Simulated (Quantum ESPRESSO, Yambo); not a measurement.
# MgF2 (Sellaite): Bethe-Salpeter spectra with Yambo, part 4 of 4

Aim: the absorption spectrum of MgF2 (Sellaite) with electron-hole interaction, and what each part of the kernel does.

Quantum ESPRESSO 7.5 and Yambo 5.3.0; PBE and many-body steps on it, plane waves. Known limits of the many-body steps: not at the basis limit; coarse k mesh; bindings not settled in the k mesh.

So far. Step 15 (k mesh (4×4×6)): The lowest state lies at 9.490 eV, 1.626 eV under the direct gap. Step 16 (Empty states on the mesh, 6×6×8 mesh, 48 bands): On this mesh the gap is 7.151 eV.

## 18. k mesh (6×6×8)

This step: Bethe-Salpeter equation on PBE with a scissors shift, plane waves, norm-conserving pseudopotentials.

Input file bse14.in:

```
optics
bss
bse
em1s
dipoles
rim_cut
RandQpts= 1000000
RandGvec= 1 RL
Chimod= "HARTREE"
BSKmod= "SEX"
BSEmod= "resonant"
BSSmod= "h"
BSENGexx= 30 Ry
BSENGBlk= 4 Ry
% BSEQptR
 1 | 1 |
%
% BSEBands
 15 | 27 |
%
% BEnRange
 0 | 14 | eV
%
% BDmRange
 0.1 | 0.1 | eV
%
BEnSteps= 141
% BLongDir
 1 | 0 | 0 |
%
% BndsRnXs
 1 | 48 |
%
NGsBlkXs= 4 Ry
% LongDrXs
 1 | 1 | 1 |
%
% KfnQP_E
 3.964 | 1.0 | 1.0 |
%
BSHayTrs= -0.02
```

Command:

```sh
$ OMP_NUM_THREADS=1 mpirun -n 4 yambo -F bse14.in -J bse14 -C bse14 > bse14.log
```

What it wrote:

```text
 Yambo, version 5.3.0

 [02] CORE Variables Setup
 =========================

  [... cell, symmetries and grids as in the set-up ...]

  [02.05] Energies & Occupations
  ==============================

  [X] === General ===
  [X] Electronic Temperature                        :  0.000000  0.000000 [eV K]
  [X] Bosonic    Temperature                        :  0.000000  0.000000 [eV K]
  [X] Finite Temperature mode                       : no
  [X] El. density                                   :  0.73525E+24 [cm-3]
[...]
============================

   [08.01.07] Haydock Solver in the optics basis @q1 using the hermitian scheme
   ============================================================================

   Accuracy (requested)      : -0.020000 [o/o]

   [WARNING] [EPS_extend] Possible inaccuracy in the EPS prolungation

   [WARNING] [EPS_extend] Possible inaccuracy in the EPS prolungation

   [WARNING] [EPS_extend] Possible inaccuracy in the EPS prolungation

[...]
[WARNING] [EPS_extend] Possible inaccuracy in the EPS prolungation

   [WARNING] [EPS_extend] Possible inaccuracy in the EPS prolungation
   Iterations                :   84

 [11] Game Over & Game summary
```

This step gave:

* transitions in the window: 8640
* direct gap of the transition levels: 11.12 eV

The ε₂ has structure finer than the step of the table below, so its rows give means over 1 eV, whole bins alone (the curve runs from 0 to 14 eV). Peaks (eV: height): BSE 9.9: 7.90; no electron-hole interaction 12.3: 0.657, 13.5: 1.03.

Field along x; broadening 0.1 eV; transition window only. Limits: finite bands, cutoff and mesh; exciton not shown settled in the k mesh. ε₂ against photon energy; means over each step:

| photon energy (eV) | BSE | no electron-hole interaction |
| --- | --- | --- |
| 1 | 0.00182 | 9.8e-4 |
| 2 | 0.00224 | 0.00113 |
| 3 | 0.00285 | 0.00133 |
| 4 | 0.00375 | 0.00159 |
| 5 | 0.00519 | 0.00193 |
| 6 | 0.00775 | 0.00241 |
| 7 | 0.0131 | 0.00311 |
| 8 | 0.0288 | 0.00422 |
| 9 | 0.148 | 0.00617 |
| 10 | 2.20 | 0.0106 |
| 11 | 0.554 | 0.0436 |
| 12 | 0.743 | 0.398 |
| 13 | 0.594 | 0.571 |

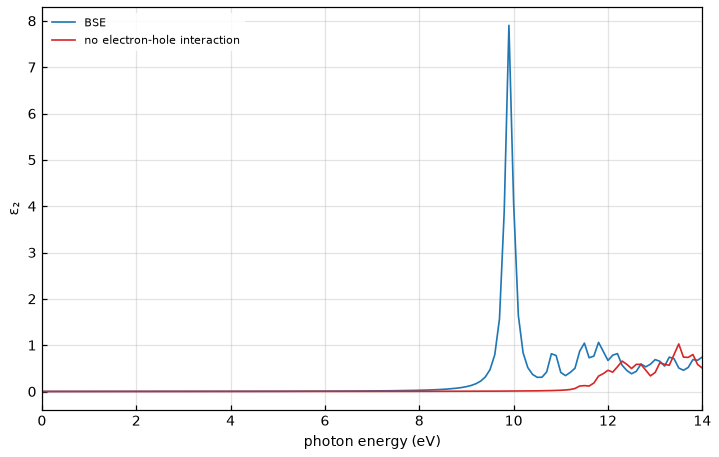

ε₂ against photon energy.

The window of bands is narrower than in the first exciton run, so this row is not like for like with it.

The program warns that the window of bands cuts a degenerate level, which breaks the symmetry of states and spectrum.

## 19. The runs together

| run | mesh | transitions | broadening (eV) | direct gap (eV) | lowest state (eV) | binding (eV) | mesh cell's term (eV) | tallest peak (eV) | height |
| --- | --- | --- | --- | --- | --- | --- | --- | --- | --- |
| excitons | 4×4×4 | 3072 | 0.1 | 11.115 | 9.488 | 1.628 | 1.324 | 9.90 | 5.35 |
| triplet (no exchange term) | 4×4×4 | 3072 | 0.1 | 11.115 | 9.299 | 1.817 | 1.324 | - | - |
| field along z | 4×4×4 | 3072 | 0.1 | 11.115 | - | - | - | 10.20 | 9.07 |
| beyond Tamm-Dancoff | 4×4×4 | 2304 | 0.1 | 11.115 | 9.501 | 1.614 | 1.324 | 9.90 | 5.33 |
| finite momentum (q 2) | 4×4×4 | 2560 | 0.1 | - | 9.708 | - | - | 10.80 | 7.17 |
| finite momentum (q 3) | 4×4×4 | 2560 | 0.1 | - | 10.168 | - | - | 11.20 | 2.11 |
| RPA with local fields (no direct term) | 4×4×4 | 3072 | 0.1 | 11.115 | - | - | - | 13.90 | 1.73 |
| k mesh (4×4×6) | 4×4×6 | 4608 | 0.1 | 11.115 | 9.490 | 1.626 | 1.187 | 9.90 | 6.31 |
| k mesh (6×6×8) | 6×6×8 | 8640 | 0.1 | 11.115 | - | - | - | 9.90 | 7.90 |

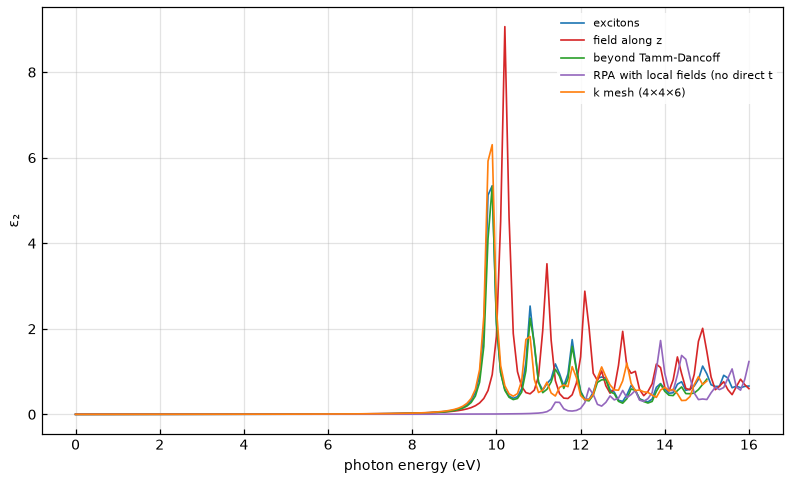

The spectra of the runs.

## 20. What came out

| Property | Result |
| --- | --- |
| excitons | lowest state 9.488 eV (not settled in the k mesh) |
| triplet (no exchange term) | lowest state 9.299 eV (not settled in the k mesh) |
| field along z | tallest peak 10.2 eV |
| beyond Tamm-Dancoff | lowest state 9.501 eV (not settled in the k mesh) |
| finite momentum (q 2) | lowest state 9.708 eV (not settled in the k mesh) |
| finite momentum (q 3) | lowest state 10.168 eV (not settled in the k mesh) |
| RPA with local fields (no direct term) | tallest peak 13.9 eV |
| k mesh (4×4×6) | lowest state 9.490 eV (not settled in the k mesh) |
| k mesh (6×6×8) | tallest peak 9.9 eV |

On the 4×4×4 mesh the lowest exciton lies at 9.488 eV, 1.628 eV below the direct gap; one cell of the mesh carries a screened Coulomb term of 1.32 eV by a cubic estimate, rough for this lattice, so this binding is not shown settled. That state is dark or weak; the first strong one lies at 9.852 eV. Bindings below are those of the lowest state. Triplet (no exchange term), against «excitons (4×4×4)»: the lowest state moves by −0.189 eV (keys changed: BSENGexx, BEnSteps and BEnRange). Triplets are dark. Field along z, against «excitons (4×4×4)»: the tallest peak goes from 9.90 eV to 10.20 eV (keys changed: BSSmod, BSHayTrs and BLongDir). Beyond Tamm-Dancoff, against «excitons (4×4×4)»: the lowest state moves by +0.014 eV (keys changed: BSEBands, BSEmod, BEnSteps, BEnRange and the band window). Finite momentum (q 2), against «excitons (4×4×4)»: the lowest state moves by +0.221 eV (keys changed: BSEBands, BSEQptR, BEnSteps, BEnRange and the band window). Finite momentum (q 3), against «excitons (4×4×4)»: the lowest state moves by +0.681 eV (keys changed: BSEBands, BSEQptR, BEnSteps, BEnRange and the band window). RPA with local fields (no direct term), against «excitons (4×4×4)»: the tallest peak goes from 9.90 eV to 13.90 eV (keys changed: BSKmod, BSSmod and BSHayTrs). k mesh (4×4×6), against «excitons (4×4×4)»: the lowest state stays within 0.01 eV (keys changed: BndsRnXs, NGsBlkXs, BSENGBlk, BEnSteps, BEnRange and the mesh). k mesh (6×6×8), against «k mesh (4×4×6)»: the tallest peak stays (keys changed: BSEBands, BSSmod, BEnSteps, BEnRange, BSHayTrs, the mesh and the band window). A rigid shift treats all transitions alike. In the G0W0 table the openings from the upper filled bands to the empty bands at the same k run from +3.95 to +4.35 eV (median +4.15), where the shift is +3.96 eV, so peaks stand off by such differences. Lines within a few meV of each other can be one level split by numerical noise, or distinct levels. Screening is static and electronic alone, and only transitions inside the band window count. The 4×4×4 mesh is coarse for this cell, which bears on the long-range parts of exchange and screening.

[Paths, hosts, dates, memory and timing lines, banners, echoed tables and standing remarks are left out of the program output.]

[Logs are printed without paths, hosts, clocks, repeated set-up lines and the standing remarks that a program may print on its own settings, such as how far it seeks lower states.]

[Runs of the session that timed out or met a known fault of the program may be left out.]

[Hosts, paths, dates, database ids (printed as entryN), source tags and the programs' standing remarks are cut or masked in the printed files.]
